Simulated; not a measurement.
# V_O(2) in Li₅SbO₅: formation energy and charge states

An O vacancy (V_O(2)) in Li₅SbO₅ (C2/m), in a supercell of 88 atoms, by PBEsol. The number in brackets tells inequivalent sites apart, in the order of the run's input. Formation energies are given with chemical potentials of the pure elements. For O this is the O-rich limit, where the defect costs the most; other conditions shift all charge states alike. The solid line is the lowest formation energy, dotted lines continue each charge state, and the slope is the charge.

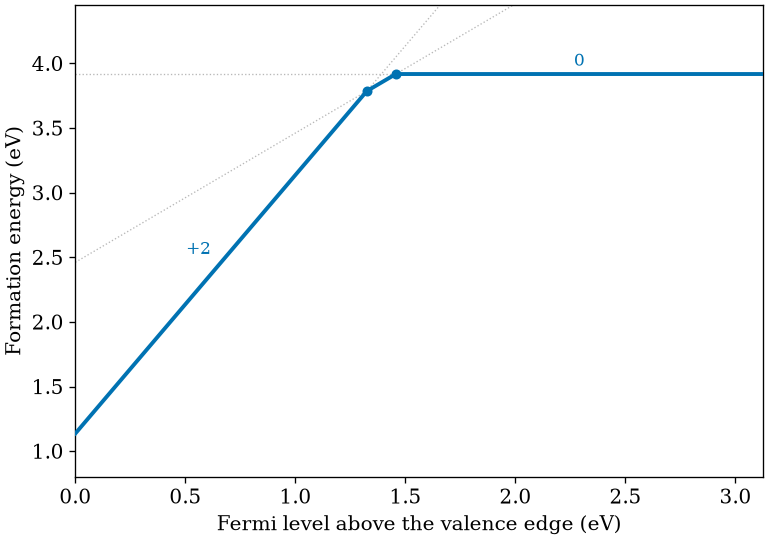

From the valence edge to the conduction edge the lowest charge state goes +2 → +1 → 0. The transition levels are ε(+2/+1) = 1.32 eV and ε(+1/0) = 1.46 eV, counted from the valence edge. The range of +1 is narrower than the shift that the finite-size corrections give these levels, so it is uncertain.

Charge states from +2 to −1 were run. In charge state −1 carriers would sit in a band of the host, so it is left out. The corrections for finite cell size reach 0.54 eV. PBEsol gives a gap of 3.13 eV, probably less than the measured one, and it can misplace deep levels by several tenths of an eV. The host's structure is taken as given; whether Li₅SbO₅ has it at room conditions isn't tested.

Unless a measurement is named, the values are calculated.

Wall times in the study that this comes from, which may hold more runs than are used here, all on 4 threads of Intel Xeon Platinum 8259CL at 2.50GHz (Skylake/Cascade Lake), shared host:

| run | level | formula | atoms | charge | k-mesh | cutoff | runs | wall time |
| --- | --- | --- | --- | --- | --- | --- | --- | --- |
| relaxation of atoms | PBEsol, spin-polarised | Li40Sb8O39 | 87 | -1 | 1×1×1 | 420 eV | 1 | 6 min |
| relaxation of atoms | PBEsol | Li40Sb8O39 | 87 | 0 | 1×1×1 | 420 eV | 1 | 2.1 min |
| relaxation of atoms | PBEsol, spin-polarised | Li40Sb8O39 | 87 | +1 | 1×1×1 | 420 eV | 1 | 4.3 min |
| relaxation of atoms | PBEsol | Li40Sb8O39 | 87 | +2 | 1×1×1 | 420 eV | 1 | 2.2 min |
| relaxation of atoms and bands | PBEsol | Li5SbO5 | 11 | 0 | 2×2×2 | 420 eV | 1 | 15 s |
| SCF and fields at the nuclei, from a saved state | PBEsol, spin-polarised | Li40Sb8O39 | 87 | -1 | 2×2×2 | 420 eV | 1 | 5.6 min |
| SCF, from a saved state | PBEsol | Li40Sb8O39 | 87 | 0 | 2×2×2 | 420 eV | 4 | 1.9 to 2.1 min each |
| SCF and fields at the nuclei, from a saved state | PBEsol, spin-polarised | Li40Sb8O39 | 87 | +1 | 2×2×2 | 420 eV | 1 | 4.2 min |
| SCF, from a saved state | PBEsol | Li40Sb8O39 | 87 | +2 | 2×2×2 | 420 eV | 1 | 2 min |
| SCF and bands | PBEsol | Li5SbO5 | 11 | 0 | 4×4×4 | 420 eV | 1 | 16 s |
| place-levels (post-processing) | PBEsol | Li40Sb8O39 | 87 | 0 | – | – | 1 | 0.93 s |

Each time is that of one step. Some steps read the files of earlier runs, which need not all be listed here.
